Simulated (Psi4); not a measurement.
**HNC (SMILES [C-]#[NH+]) at wB97X-V/aug-cc-pVTZ**

What is the vertical ionisation energy of HNC at wB97X-V/aug-cc-pVTZ? 

Program for the calculation: Psi4 1.11.

**Measured values to compare with.**

From NIST CCCBDB, for the gas: dipole moment 3.05 D.

The runs below are set against these values where they give the same quantity.

**1. The molecule**

HNC has 3 atoms, charge 0, and is taken as a singlet. SMILES: `[C-]#[NH+]`. The shape is that of a PBE0-D4/def2-TZVP optimisation.

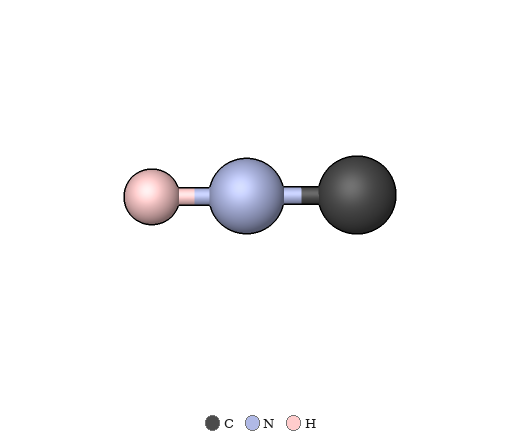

The structure, seen from a chosen angle (carbon dark grey, nitrogen light blue, hydrogen pink).

**2. The energy at wB97X-V/aug-cc-pVTZ**

Contents of chn.xyz:

```xyz
3
CHN
C     -0.623470     0.883520    -0.241540
N      0.031410    -0.044070     0.012200
H      0.592060    -0.839450     0.229340
```

Contents of job.py:

```python
import psi4

psi4.set_memory('1600 MB')
psi4.set_num_threads(1)
psi4.set_output_file('output.dat', False)

with open('chn.xyz') as f:
    atoms = ''.join(f.readlines()[2:])
molecule = psi4.geometry('0 1\n' + atoms + 'symmetry c1')

options = {'basis': 'aug-cc-pVTZ', 'puream': True, 'e_convergence': 1e-09, 'd_convergence': 1e-08, 'scf_type': 'pk', 'dft_radial_points': 99, 'dft_spherical_points': 590}
psi4.set_options(options)

result, w = psi4.energy("wb97x-v", return_wfn=True)
print(f'wb97x-v energy: {result:.10f} Eh')
```

Launch:

```
$ python job.py
```

output.dat:

```text
[...]
  Running in c1 symmetry.
[...]
  Nuclear repulsion =   24.287414571477516
[...]
  Multiplicity = 1
[...]
  Nalpha       = 7
  Nbeta        = 7
[...]
    Number of basis functions: 115
[...]
   @RKS iter   1:   -93.33553359040386   -7.16365e-01   3.78242e-03 ADIIS/DIIS
[...]
   @RKS iter   9:   -93.40664912788597   -3.50155e-11   5.28893e-09 DIIS
[...]
    Orbital Energies [Eh]
    ---------------------
    Doubly Occupied:
       1A    -14.455577     2A    -10.329226     3A     -1.087532
       4A     -0.788121     5A     -0.494624     6A     -0.494624
       7A     -0.435646
[...]
  @RKS Final Energy:   -93.40664912788597
   => Energetics <=
    Nuclear Repulsion Energy =             24.2874145714775160
    One-Electron Energy =                -173.3432953858319934
    Two-Electron Energy =                  64.3796588014297129
    DFT Exchange-Correlation Energy =      -8.7887115057258232
    Empirical Dispersion Energy =           0.0000000000000000
    VV10 Nonlocal Energy =                  0.0582843907646212
    Total Energy =                        -93.4066491278859701
[...]
 Multipole Moments:
 ------------------------------------------------------------------------------------
     Multipole            Electronic (a.u.)      Nuclear  (a.u.)        Total (a.u.)
 ------------------------------------------------------------------------------------
 L = 1.  Multiply by 2.5417464519 to convert [e a0] to [Debye]
 Dipole X            :         -0.1045522            0.8312849            0.7267327
 Dipole Y            :          0.1390370           -1.1052905           -0.9662535
 Dipole Z            :          0.0000000            0.0000000            0.0000000
 Magnitude           :                                                    1.2090435
[...]
```

On the terminal:

```text
wb97x-v energy: -93.4066491279 Eh
```

It took 32 s on 1 thread of Intel Xeon at 2.70GHz, shared host; peak memory 0.84 GiB.

**3. The doublet cation**

Contents of chn.dat:

```
memory 1600 MB

molecule {
  1 2
  C     -0.623470     0.883520    -0.241540
  N      0.031410    -0.044070     0.012200
  H      0.592060    -0.839450     0.229340
  symmetry c1
  no_reorient
  no_com
}

set globals {
  reference uks
  puream true
  e_convergence 1e-09
  d_convergence 1e-08
  scf_type pk
  dft_radial_points 99
  dft_spherical_points 590
  maxiter 100
}

e, wfn = energy('wb97x-v/aug-cc-pVTZ', return_wfn=True)
print_variables()
```

Launch:

```
$ psi4 -n 1 chn.dat chn.out
```

chn.out:

```text
[...]
  Running in c1 symmetry.
[...]
  Nuclear repulsion =   24.287414571477516
[...]
  Multiplicity = 2
[...]
  Nalpha       = 7
  Nbeta        = 6
[...]
    Number of basis functions: 115
[...]
   @UKS iter   1:   -92.86731602761763   -2.48148e-01   3.99984e-03 ADIIS/DIIS
[...]
   @UKS iter  11:   -92.95594286403455   -3.23155e-11   9.72841e-09 DIIS
[...]
   @S^2 Observed:                7.769452266E-01
[...]
    Orbital Energies [Eh]
    ---------------------
    Alpha Occupied:
       1A    -14.824600     2A    -10.781218     3A     -1.436341
       4A     -1.113214     5A     -0.903500     6A     -0.838833
       7A     -0.838833
    Alpha Virtual:
       8A     -0.250394     9A     -0.250394    10A     -0.127475
      11A     -0.094026    12A     -0.072400    13A     -0.072400
      14A     -0.056165    15A     -0.028370    16A     -0.007877
      17A     -0.007877    18A      0.049448    19A      0.067724
      20A      0.067724    21A      0.081529    22A      0.121555
      23A      0.121555    24A      0.160852    25A      0.184604
[...]
  @UKS Final Energy:   -92.95594286403455
   => Energetics <=
    Nuclear Repulsion Energy =             24.2874145714775160
    One-Electron Energy =                -168.1896291591202726
    Two-Electron Energy =                  59.5124193721132073
    DFT Exchange-Correlation Energy =      -8.6211843044122247
    Empirical Dispersion Energy =           0.0000000000000000
    VV10 Nonlocal Energy =                  0.0550366559072174
    Total Energy =                        -92.9559428640345544
[...]
 Multipole Moments:
 ------------------------------------------------------------------------------------
     Multipole            Electronic (a.u.)      Nuclear  (a.u.)        Total (a.u.)
 ------------------------------------------------------------------------------------
 L = 1.  Multiply by 2.5417464519 to convert [e a0] to [Debye]
 Dipole X            :          5.1887289           -5.5348000           -0.3460710
 Dipole Y            :         -7.3582074            7.8483727            0.4901653
 Dipole Z            :          2.0098041           -2.1438943           -0.1340901
 Magnitude           :                                                    0.6148231
[...]
```

It took 48 s on 1 thread of Intel Xeon at 2.70GHz, shared host; peak memory 0.85 GiB.

**4. Summary of results**

At wB97X-V/aug-cc-pVTZ:

| quantity | value |
| --- | --- |
| singlet HNC: total energy | -93.40665 Eh |
| singlet HNC: dipole moment | 3.07 D |
| singlet HNC: HOMO energy | -11.85 eV |
| singlet HNC: LUMO energy | 0.65 eV |
| singlet HNC: HOMO–LUMO gap | 12.51 eV |
| doublet cation: total energy | -92.95594 Eh |
| doublet cation: HOMO energy (highest over α and β) | -22.62 eV |
| doublet cation: LUMO energy (lowest over α and β) | -12.59 eV |
| doublet cation: ⟨S²⟩ | 0.777 |
| vertical ionisation energy (to the doublet cation) | 12.264 eV |

**Reading.** The vertical ionisation energy comes to 12.26 eV (283 kcal/mol). The negative HOMO energy of the first species, 11.85 eV, lies 0.41 eV below that difference. At wB97X-V/aug-cc-pVTZ: Experiment gives 3.05 D for the dipole moment (NIST CCCBDB), so the computed value is 0.02 D (0.8 %) too high.
